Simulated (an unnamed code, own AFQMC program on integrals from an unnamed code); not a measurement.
# TiSiNH₅OF (quartet): AFQMC on the coupled-cluster ladder as a fragment species, def2-SVP

How near does AFQMC come to the top of the ladder for TiSiNH₅OF (quartet)?

Method: def2-SVP, frozen cores; program: unnamed code, Gaussian basis, and an in-house AFQMC program on its integrals; all values are calculated.

The runs, in order: PBE (unrestricted); CCSD(T) on UHF; r2SCAN (unrestricted); PBE0 (unrestricted); B3LYP (unrestricted); CCSD(T) on UHF; MP2 on UHF; wB97M-V (unrestricted); PBE (unrestricted); r2SCAN (unrestricted); B2PLYP (unrestricted); PBE0 (unrestricted); B3LYP (unrestricted); wB97M-V (unrestricted); B2PLYP (unrestricted); Phaseless AFQMC, CISD trial on UHF.

18 further runs of the same task are left out: 3 that didn't finish, 15 set aside as unsound or not needed.

**1. The system**

The geometry is a PBE0/def2-SVP stationary point (not a proven minimum).

10 atoms, charge 0, spin multiplicity 4.

Atoms are counted from 1 here; the program's logs count them from 0.

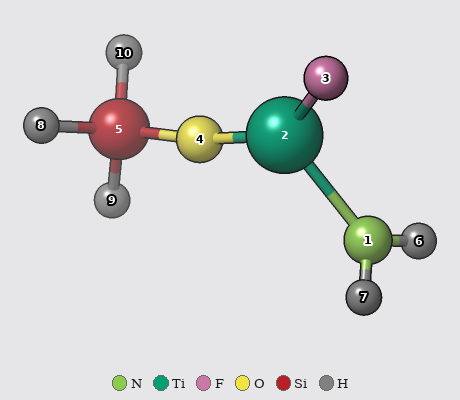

The structure; nitrogen green, titanium teal, fluorine pink, oxygen yellow, silicon red, hydrogen grey; atoms are numbered from 1 in the order of the file.

Coordinates:

```xyz
10
FH5NOSiTi
N    -2.10731   -1.25748    0.71804
Ti   -0.87773    0.58704    0.80192
F    -1.46043    1.53379    2.21708
O     0.34427    0.56514   -0.59427
Si    1.50761    0.78788   -1.73186
H    -1.90156   -2.15152    1.18445
H    -2.99547   -1.37819    0.21169
H     1.32488    2.08373   -2.46225
H     1.47109   -0.31204   -2.75101
H     2.87836    0.79425   -1.12538
```

**2. PBE (unrestricted)**

Input file in.yaml:

```yaml
crystal:
  periodic: [false, false, false]
  atoms:
    - {symbol: N, position_ang: [-2.107313, -1.257481, 0.718044]}
    - {symbol: Ti, position_ang: [-0.877731, 0.587038, 0.801916]}
    - {symbol: F, position_ang: [-1.460433, 1.533790, 2.217084]}
    - {symbol: O, position_ang: [0.344269, 0.565140, -0.594271]}
    - {symbol: Si, position_ang: [1.507609, 0.787883, -1.731860]}
    - {symbol: H, position_ang: [-1.901559, -2.151523, 1.184448]}
    - {symbol: H, position_ang: [-2.995471, -1.378187, 0.211685]}
    - {symbol: H, position_ang: [1.324880, 2.083730, -2.462253]}
    - {symbol: H, position_ang: [1.471087, -0.312042, -2.751010]}
    - {symbol: H, position_ang: [2.878361, 0.794252, -1.125383]}
basis:
  gaussian: {orbitals: def2-SVP}
magnetization: {spin_polarized: true, initial_magnetization: 3}
hamiltonian: {xc: {name: PBE}}
output: {orbitals: {seedname: orbitals}}
```

On the command line:

```console
dft run in.yaml --threads 1 --pin off --events-out ev --progress --plain --max-ram 5632MiB --backend cpu
```

The program printed:

```text
Functional definition: PBE
  name "PBE"
  cite "Perdew, Burke & Ernzerhof, Phys. Rev. Lett. 77, 3865 (1996) doi:10.1103/PhysRevLett.77.3865"
  parent pbe
  parameter kappa = 0.804
  parameter beta = 0.06672455060314922
  exchange = pbe_x(kappa = kappa, mu = beta*pi^2/3)
  correlation = pbe_c(beta = beta)
1329 factors; their error is unknown
mean field evaluation 1: about -37291.6277 eV, gradient 5.2e1 eV
mean field evaluation 2: about -37214.5410 eV, gradient 1.3e2 eV
mean field evaluation 4: about -37302.0642 eV, gradient 1.2e1 eV
mean field evaluation 8: about -37302.7496 eV, gradient 1.1e0 eV
mean field evaluation 16: about -37302.6813 eV, gradient 1.8e-3 eV
mean field evaluation 32: about -37290.9296 eV, gradient 3.8e1 eV
mean field evaluation 64: about -37297.2630 eV, gradient 4.9e0 eV
mean field -37302.68130329 eV, -1370.8482532305 hartree, gradient 4.8e-5 eV, S^2 3.755580; 6 other end points of the search recorded, 0 dependent functions left out
reference -37302.68139044 eV, -1370.8482564330 hartree; 34, 31 occupied and 82, 85 virtual orbitals, 1329 factors
Total energy: -37302.68139044 eV, -1370.8482564330 hartree
```

It took 16 s on 1 thread of AMD EPYC 7R13 (Zen 3), shared host; peak memory 2.6 GiB.

From the report: ⟨S²⟩ of the determinant 3.756 (pure quartet: 3.75).

**3. CCSD(T) on UHF**

Edit in.yaml of step 2 so:

```diff
@@ -16,3 +16,2 @@
 magnetization: {spin_polarized: true, initial_magnetization: 3}
-hamiltonian: {xc: {name: PBE}}
-output: {orbitals: {seedname: orbitals}}
+correlation: {method: ccsd_t, electrons: outside_noble_gas, hamiltonian_folder: ham}
```

On the command line:

```console
dft run in.yaml --threads 1 --pin off --events-out ev --progress --plain --max-ram 16896MiB --backend cuda --devices 0, --max-vram 18GiB
```

The program printed:

```text
Functional definition: HF
  name "HF"
  cite "Fock, Z. Phys. 61, 126 (1930) doi:10.1007/BF01340294"
  parent pbe
  exchange = exact_x
  correlation = 0
1168 factors; integrals over basis functions are off by at most 1.2e-3 eV
mean field evaluation 1: about -37238.3473 eV, gradient 3.8e1 eV
mean field evaluation 2: about -37238.4494 eV, gradient 3.8e1 eV
mean field evaluation 4: about -37245.6569 eV, gradient 4.1e0 eV
mean field evaluation 8: about -37246.1942 eV, gradient 9.0e-1 eV
mean field evaluation 16: about -37246.2731 eV, gradient 3.3e-2 eV
mean field evaluation 32: about -37246.2588 eV, gradient 3.4e-1 eV
mean field evaluation 64: about -37246.2731 eV, gradient 1.0e-4 eV
mean field evaluation 96: about -37246.1066 eV, gradient 1.0e0 eV
mean field evaluation 128: about -37244.6803 eV, gradient 4.3e0 eV
mean field evaluation 160: about -37245.2426 eV, gradient 2.3e-1 eV
mean field evaluation 192: about -37244.9247 eV, gradient 3.2e-1 eV
mean field evaluation 224: about -37235.7569 eV, gradient 3.9e1 eV
mean field evaluation 256: about -37237.8248 eV, gradient 1.6e1 eV
mean field evaluation 288: about -37245.2123 eV, gradient 7.3e-1 eV
mean field evaluation 320: about -37244.9843 eV, gradient 2.8e-1 eV
mean field evaluation 352: about -37245.3754 eV, gradient 2.9e-4 eV
mean field evaluation 384: about -37245.1311 eV, gradient 7.2e-1 eV
mean field -37246.27313234 eV, -1368.7752911828 hartree, gradient 1.3e-6 eV, S^2 3.762475; 14 other end points of the search recorded, 0 dependent functions left out
determinant -37246.27313234 eV, -1368.7752911828 hartree, with singles and doubles -37265.97107258 eV, -1369.4991771347 hartree
determinant -37245.57707690 eV, -1368.7497116173 hartree, with singles and doubles -37265.00988718 eV, -1369.4638542230 hartree
determinant -37245.37538634 eV, -1368.7422996260 hartree, with singles and doubles -37264.88449059 eV, -1369.4592459832 hartree
determinant -37245.32513745 eV, -1368.7404530132 hartree, with singles and doubles -37264.84337194 eV, -1369.4577349006 hartree
determinant -37245.01004233 eV, -1368.7288734811 hartree, with singles and doubles -37264.50521175 eV, -1369.4453077430 hartree
17 core orbitals not correlated: weight in the atoms' cores, before any rotation towards them, 0.956 or more for the frozen orbitals, at most 0.036 for the correlated occupied ones
reference -37246.27313234 eV, -1368.7752911828 hartree; 17, 14 occupied and 82, 85 virtual orbitals, 1168 factors
second order -18.35056842 eV of doubles, -0.00000000 eV of singles
cycle   1  -19.70301853 eV  change   -5.1e-3 eV  update   4.0e-3
cycle   2  -19.70244886 eV  change    5.7e-4 eV  update   3.3e-3
cycle   3  -19.70408209 eV  change   -1.6e-3 eV  update   2.6e-3
cycle   4  -19.70698253 eV  change   -2.9e-3 eV  update   1.6e-3
cycle   5  -19.70952576 eV  change   -2.5e-3 eV  update   1.0e-3
cycle   6  -19.71001775 eV  change   -4.9e-4 eV  update   7.3e-4
cycle   7  -19.70926642 eV  change    7.5e-4 eV  update   4.4e-4
cycle   8  -19.70862839 eV  change    6.4e-4 eV  update   3.2e-4
cycle   9  -19.70846633 eV  change    1.6e-4 eV  update   2.6e-4
cycle  10  -19.70887006 eV  change   -4.0e-4 eV  update   1.8e-4
cycle  11  -19.70902904 eV  change   -1.6e-4 eV  update   1.2e-4
cycle  12  -19.70892357 eV  change    1.1e-4 eV  update   8.2e-5
cycle  13  -19.70887427 eV  change    4.9e-5 eV  update   6.3e-5
cycle  14  -19.70883801 eV  change    3.6e-5 eV  update   4.6e-5
cycle  15  -19.70885918 eV  change   -2.1e-5 eV  update   2.7e-5
cycle  16  -19.70889383 eV  change   -3.5e-5 eV  update   1.6e-5
cycle  17  -19.70890777 eV  change   -1.4e-5 eV  update   1.1e-5
perturbative correction -0.44526600 eV, -0.0163632237 hartree
Total energy: -37266.42730611 eV, -1369.5159434078 hartree
```

It took 35 s on 1 × NVIDIA H100 80GB HBM3 with 1 thread of AMD EPYC 7R13 (Zen 3), shared host; peak host memory 2.6 GiB.

From the report: ⟨S²⟩ of the determinant 3.762 (pure quartet: 3.75); correlation -20.1542 eV; T1 0.021; largest double amplitude 0.04.

This run also writes the integrals to the folder ham.

**4. r2SCAN (unrestricted)**

Edit in.yaml of step 3 so:

```diff
@@ -16,2 +16,2 @@
 magnetization: {spin_polarized: true, initial_magnetization: 3}
-correlation: {method: ccsd_t, electrons: outside_noble_gas, hamiltonian_folder: ham}
+hamiltonian: {xc: {name: r2SCAN}}
```

On the command line:

```console
dft run in.yaml --threads 1 --pin off --events-out ev --progress --plain --max-ram 5632MiB --backend cpu
```

The program printed:

```text
Functional definition: r2SCAN
  name "r2SCAN"
  cite "Furness, Kaplan, Ning, Perdew & Sun, J. Phys. Chem. Lett. 11, 8208 (2020) doi:10.1021/acs.jpclett.0c02405"
  cite "Furness, Kaplan, Ning, Perdew & Sun, J. Phys. Chem. Lett. 11, 9248 (2020) doi:10.1021/acs.jpclett.0c03077"
  parent r2scan
  parameter k0 = 0.174
  parameter k1 = 0.065
  parameter a1 = 4.9479
  exchange = r2scan_x(k0 = k0, k1 = k1, a1 = a1)
  correlation = r2scan_c
1329 factors; their error is unknown
mean field evaluation 1: about -37305.9128 eV, gradient 4.9e1 eV
mean field evaluation 2: about -37259.7127 eV, gradient 1.1e2 eV
mean field evaluation 4: about -37315.2688 eV, gradient 4.8e0 eV
mean field evaluation 8: about -37315.3952 eV, gradient 2.9e-1 eV
mean field evaluation 16: about -37315.3203 eV, gradient 4.2e-3 eV
mean field evaluation 32: about -37315.2011 eV, gradient 1.3e0 eV
mean field -37315.32032362 eV, -1371.3127286606 hartree, gradient 2.7e-5 eV, S^2 3.759059; 6 other end points of the search recorded, 0 dependent functions left out
reference -37315.32037063 eV, -1371.3127303880 hartree; 34, 31 occupied and 82, 85 virtual orbitals, 1329 factors
Total energy: -37315.32037063 eV, -1371.3127303880 hartree
```

Run time: 22 s. Hardware: 1 thread of AMD EPYC 7R13 (Zen 3), shared host; peak memory 2.6 GiB.

From the report: ⟨S²⟩ of the determinant 3.759 (pure quartet: 3.75).

**5. PBE0 (unrestricted)**

Edit in.yaml of step 4 so:

```diff
@@ -16,2 +16,3 @@
 magnetization: {spin_polarized: true, initial_magnetization: 3}
-hamiltonian: {xc: {name: r2SCAN}}
+hamiltonian: {xc: {name: PBE0}}
+output: {orbitals: {seedname: orbitals}}
```

The command is unchanged.

The program printed:

```text
Functional definition: PBE0
  name "PBE0"
  cite "Adamo & Barone, J. Chem. Phys. 110, 6158 (1999) doi:10.1063/1.478522"
  cite "Perdew, Burke & Ernzerhof, Phys. Rev. Lett. 77, 3865 (1996) doi:10.1103/PhysRevLett.77.3865"
  parent pbe
  parameter a = 0.25
  parameter kappa = 0.804
  parameter beta = 0.06672455060314922
  exchange = (1 - a)*pbe_x(kappa = kappa, mu = beta*pi^2/3) + a*exact_x
  correlation = pbe_c(beta = beta)
1168 factors; integrals over basis functions are off by at most 1.2e-3 eV
mean field evaluation 1: about -37296.8586 eV, gradient 4.5e1 eV
mean field evaluation 2: about -37269.5739 eV, gradient 9.2e1 eV
mean field evaluation 4: about -37304.0828 eV, gradient 2.9e0 eV
mean field evaluation 8: about -37304.2547 eV, gradient 8.8e-1 eV
mean field evaluation 16: about -37304.2614 eV, gradient 1.8e-2 eV
mean field evaluation 32: about -37304.2614 eV, gradient 7.8e-5 eV
mean field -37304.26143970 eV, -1370.9063221725 hartree, gradient 3.2e-5 eV, S^2 3.756705; 6 other end points of the search recorded, 0 dependent functions left out
reference -37304.26150436 eV, -1370.9063245484 hartree; 34, 31 occupied and 82, 85 virtual orbitals, 1168 factors
Total energy: -37304.26150436 eV, -1370.9063245484 hartree
```

Run time: 16 s. Hardware: 1 thread of AMD EPYC 7R13 (Zen 3), shared host; peak memory 2.6 GiB.

From the report: ⟨S²⟩ of the determinant 3.757 (pure quartet: 3.75).

**6. B3LYP (unrestricted)**

Edit in.yaml of step 5 so:

```diff
@@ -16,3 +16,2 @@
 magnetization: {spin_polarized: true, initial_magnetization: 3}
-hamiltonian: {xc: {name: PBE0}}
-output: {orbitals: {seedname: orbitals}}
+hamiltonian: {xc: {name: B3LYP}}
```

Same command.

The program printed:

```text
Functional definition: B3LYP
  name "B3LYP"
  cite "Stephens, Devlin, Chabalowski & Frisch, J. Phys. Chem. 98, 11623 (1994) doi:10.1021/j100096a001"
  cite "Becke, Phys. Rev. A 38, 3098 (1988) doi:10.1103/PhysRevA.38.3098"
  cite "Lee, Yang & Parr, Phys. Rev. B 37, 785 (1988) doi:10.1103/PhysRevB.37.785"
  cite "Vosko, Wilk & Nusair, Can. J. Phys. 58, 1200 (1980) doi:10.1139/p80-159"
  parameter a0 = 0.2
  parameter ax = 0.72
  parameter ac = 0.81
  exchange = (1 - a0 - ax)*slater_x + ax*b88_x + a0*exact_x
  correlation = (1 - ac)*vwn_rpa_c + ac*lyp_c
1168 factors; integrals over basis functions are off by at most 1.2e-3 eV
mean field evaluation 1: about -37311.9630 eV, gradient 4.9e1 eV
mean field evaluation 2: about -37273.8171 eV, gradient 1.0e2 eV
mean field evaluation 4: about -37320.6135 eV, gradient 3.5e0 eV
mean field evaluation 8: about -37320.7805 eV, gradient 1.2e0 eV
mean field evaluation 16: about -37320.7893 eV, gradient 1.6e-2 eV
mean field evaluation 32: about -37320.7893 eV, gradient 2.1e-5 eV
mean field -37320.78934332 eV, -1371.5137114276 hartree, gradient 2.1e-5 eV, S^2 3.755249; 6 other end points of the search recorded, 0 dependent functions left out
reference -37320.78970717 eV, -1371.5137247986 hartree; 34, 31 occupied and 82, 85 virtual orbitals, 1168 factors
Total energy: -37320.78970717 eV, -1371.5137247986 hartree
```

Run time: 14 s. Hardware: 1 thread of AMD EPYC 7R13 (Zen 3), shared host; peak memory 2.6 GiB.

From the report: ⟨S²⟩ of the determinant 3.755 (pure quartet: 3.75).

**7. CCSD(T) on UHF**

Edit in.yaml of step 6 so:

```diff
@@ -14,4 +14,4 @@
 basis:
-  gaussian: {orbitals: def2-SVP}
+  gaussian: {orbitals: def2-TZVPP}
 magnetization: {spin_polarized: true, initial_magnetization: 3}
-hamiltonian: {xc: {name: B3LYP}}
+correlation: {method: ccsd_t, electrons: outside_noble_gas}
```

On the command line:

```console
dft run in.yaml --threads 1 --pin off --events-out ev --progress --plain --max-ram 16896MiB --backend cuda --devices 0, --max-vram 18GiB
```

The program printed:

```text
Functional definition: HF
  name "HF"
  cite "Fock, Z. Phys. 61, 126 (1930) doi:10.1007/BF01340294"
  parent pbe
  exchange = exact_x
  correlation = 0
1673 factors; integrals over basis functions are off by at most 9.3e-4 eV
mean field evaluation 1: about -37251.8768 eV, gradient 4.1e1 eV
mean field evaluation 2: about -37251.8902 eV, gradient 4.1e1 eV
mean field evaluation 4: about -37259.5397 eV, gradient 4.5e0 eV
mean field evaluation 8: about -37260.1049 eV, gradient 6.5e-1 eV
mean field evaluation 16: about -37260.1321 eV, gradient 2.3e-2 eV
mean field evaluation 32: about -37260.1203 eV, gradient 3.7e-1 eV
mean field evaluation 64: about -37259.4264 eV, gradient 3.1e-1 eV
mean field evaluation 96: about -37257.1945 eV, gradient 3.3e0 eV
mean field evaluation 128: about -37256.9813 eV, gradient 5.0e0 eV
mean field evaluation 160: about -37259.0745 eV, gradient 1.9e-1 eV
mean field evaluation 192: about -37259.1882 eV, gradient 3.2e-4 eV
mean field -37260.13210555 eV, -1369.2845990543 hartree, gradient 8.2e-6 eV, S^2 3.763825; 10 other end points of the search recorded, 0 dependent functions left out
determinant -37260.13210555 eV, -1369.2845990543 hartree, with singles and doubles -37285.35526945 eV, -1370.2115332306 hartree
determinant -37259.18820962 eV, -1369.2499115188 hartree, with singles and doubles -37284.22494693 eV, -1370.1699946445 hartree
determinant -37256.81649747 eV, -1369.1627527047 hartree, with singles and doubles -37281.95804846 eV, -1370.0866876620 hartree
17 core orbitals not correlated: weight in the atoms' cores, before any rotation towards them, 0.947 or more for the frozen orbitals, at most 0.046 for the correlated occupied ones
reference -37260.13210555 eV, -1369.2845990543 hartree; 17, 14 occupied and 235, 238 virtual orbitals, 1673 factors
second order -23.97329919 eV of doubles, -0.00000000 eV of singles
cycle   1  -25.00752125 eV  change    -2.4e0 eV  update   4.3e-2
cycle   2  -25.08215393 eV  change   -7.5e-2 eV  update   1.5e-2
cycle   3  -25.08649551 eV  change   -4.3e-3 eV  update   9.8e-3
cycle   4  -25.09760380 eV  change   -1.1e-2 eV  update   4.8e-3
cycle   5  -25.09942818 eV  change   -1.8e-3 eV  update   2.4e-3
cycle   6  -25.10149056 eV  change   -2.1e-3 eV  update   1.4e-3
cycle   7  -25.10189516 eV  change   -4.0e-4 eV  update   9.9e-4
cycle   8  -25.10215624 eV  change   -2.6e-4 eV  update   7.2e-4
cycle   9  -25.10223533 eV  change   -7.9e-5 eV  update   5.2e-4
cycle  10  -25.10228078 eV  change   -4.5e-5 eV  update   3.3e-4
cycle  11  -25.10251266 eV  change   -2.3e-4 eV  update   2.1e-4
cycle  12  -25.10253647 eV  change   -2.4e-5 eV  update   1.5e-4
cycle  13  -25.10254833 eV  change   -1.2e-5 eV  update   1.2e-4
cycle  14  -25.10249712 eV  change    5.1e-5 eV  update   8.9e-5
cycle  15  -25.10249642 eV  change    7.0e-7 eV  update   6.3e-5
cycle  16  -25.10247615 eV  change    2.0e-5 eV  update   3.8e-5
perturbative correction -0.89111520 eV, -0.0327478797 hartree
Total energy: -37286.12569690 eV, -1370.2398459173 hartree
```

Run time: 61 s. Hardware: 1 × NVIDIA H100 80GB HBM3 with 1 thread of AMD EPYC 7R13 (Zen 3), shared host; peak host memory 2.6 GiB.

From the report: ⟨S²⟩ of the determinant 3.764 (pure quartet: 3.75); correlation -25.9936 eV; T1 0.021; largest double amplitude 0.04.

**8. MP2 on UHF**

Edit in.yaml of step 7 so:

```diff
@@ -14,4 +14,4 @@
 basis:
-  gaussian: {orbitals: def2-TZVPP}
+  gaussian: {orbitals: "def2-QZVPP.json"}
 magnetization: {spin_polarized: true, initial_magnetization: 3}
-correlation: {method: ccsd_t, electrons: outside_noble_gas}
+correlation: {method: mp2, electrons: outside_noble_gas}
```

Same command.

The program printed:

```text
Functional definition: HF
  name "HF"
  cite "Fock, Z. Phys. 61, 126 (1930) doi:10.1007/BF01340294"
  parent pbe
  exchange = exact_x
  correlation = 0
2982 factors; integrals over basis functions are off by at most 7.3e-4 eV
mean field evaluation 1: about -37252.5384 eV, gradient 4.2e1 eV
mean field evaluation 2: about -37252.5430 eV, gradient 4.2e1 eV
mean field evaluation 4: about -37260.4865 eV, gradient 4.6e0 eV
mean field evaluation 8: about -37261.0700 eV, gradient 6.9e-1 eV
mean field evaluation 16: about -37261.1014 eV, gradient 1.9e-2 eV
mean field evaluation 32: about -37261.0754 eV, gradient 2.5e0 eV
mean field evaluation 64: about -37260.9423 eV, gradient 1.6e0 eV
mean field -37261.10144699 eV, -1369.3202216951 hartree, gradient 2.4e-6 eV, S^2 3.764016; 8 other end points of the search recorded, 0 dependent functions left out
17 core orbitals not correlated: weight in the atoms' cores, before any rotation towards them, 0.946 or more for the frozen orbitals, at most 0.046 for the correlated occupied ones
reference -37261.10144699 eV, -1369.3202216951 hartree; 17, 14 occupied and 450, 453 virtual orbitals, 2982 factors
second order -25.92107186 eV of doubles, -0.00000000 eV of singles
Total energy: -37287.02251885 eV, -1370.2728035162 hartree
```

Wall time 21 s (1 × NVIDIA H100 80GB HBM3 with 1 thread of AMD EPYC 7R13 (Zen 3), shared host); peak host memory 2.6 GiB.

From the report: ⟨S²⟩ of the determinant 3.764 (pure quartet: 3.75).

**9. wB97M-V (unrestricted)**

Edit in.yaml of step 8 so:

```diff
@@ -14,4 +14,5 @@
 basis:
-  gaussian: {orbitals: "def2-QZVPP.json"}
+  gaussian: {orbitals: def2-SVP}
 magnetization: {spin_polarized: true, initial_magnetization: 3}
-correlation: {method: mp2, electrons: outside_noble_gas}
+hamiltonian: {xc: {name: wB97M-V}}
+output: {orbitals: {seedname: orbitals}}
```

On the command line:

```console
dft run in.yaml --threads 1 --pin off --events-out ev --progress --plain --max-ram 5632MiB --backend cpu
```

The program printed:

```text
Functional definition: wB97M-V
  name "wB97M-V"
  cite "Mardirossian & Head-Gordon, J. Chem. Phys. 144, 214110 (2016) doi:10.1063/1.4952647"
  cite "Becke, J. Chem. Phys. 107, 8554 (1997) doi:10.1063/1.475007"
  cite "Vydrov & Van Voorhis, J. Chem. Phys. 133, 244103 (2010) doi:10.1063/1.3521275"
  # Of w^i u^j: cxij and so on, Table III.
  parameter omega = 0.3/bohr
  parameter cx = 0.15
  parameter cx01 = 1.007
  parameter cx10 = 0.259
  parameter css00 = 0.443
  parameter css04 = -1.437
  parameter css10 = -4.535
  parameter css20 = -3.390
  parameter css43 = 4.278
  parameter cos00 = 1.000
  parameter cos10 = 1.358
  parameter cos20 = 2.924
  parameter cos21 = -8.812
  parameter cos60 = -1.390
  parameter cos61 = 9.142
  parameter b = 6.0
  parameter c = 0.01
  gx(w, u) = 1 - cx + cx01*u + cx10*w
  gss(w, u) = css00 + css04*u^4 + css10*w + css20*w^2 + css43*w^4*u^3
  gos(w, u) = cos00 + cos10*w + (cos20 + cos21*u)*w^2 + (cos60 + cos61*u)*w^6
  exchange = spin_sum(e_x_unif_sr(omega)*gx(b97_w, b97_u_x)) + cx*exact_x_sr(omega) + exact_x_lr(omega)
  correlation = spin_sum(e_c_pw_mod_same_spin*gss(b97_w, b97_u_same))
      + integral(e_c_pw_mod_opposite_spin*gos(b97_w_opposite, b97_u_opposite)) + vv10(b, c)
1168 factors; integrals over basis functions are off by at most 1.2e-3 eV
304 factors; integrals over basis functions are off by at most 1.4e-4 eV
mean field evaluation 1: about -37307.5719 eV, gradient 4.3e1 eV
mean field evaluation 2: about -37298.8814 eV, gradient 6.9e1 eV
mean field evaluation 4: about -37315.0309 eV, gradient 2.5e0 eV
mean field evaluation 8: about -37315.2035 eV, gradient 6.4e-1 eV
mean field evaluation 16: about -37315.2239 eV, gradient 4.0e-2 eV
mean field evaluation 32: about -37315.2242 eV, gradient 1.7e-4 eV
mean field -37315.22424140 eV, -1371.3091977039 hartree, gradient 2.7e-5 eV, S^2 3.754668; 6 other end points of the search recorded, 0 dependent functions left out
reference -37315.22433242 eV, -1371.3092010489 hartree; 34, 31 occupied and 82, 85 virtual orbitals, 1168 factors
Total energy: -37315.22433242 eV, -1371.3092010489 hartree
```

Run time: 65 s. Hardware: 1 thread of AMD EPYC 7R13 (Zen 3), shared host; peak memory 2.6 GiB.

From the report: ⟨S²⟩ of the determinant 3.755 (pure quartet: 3.75).

[end of part 1 of 2]
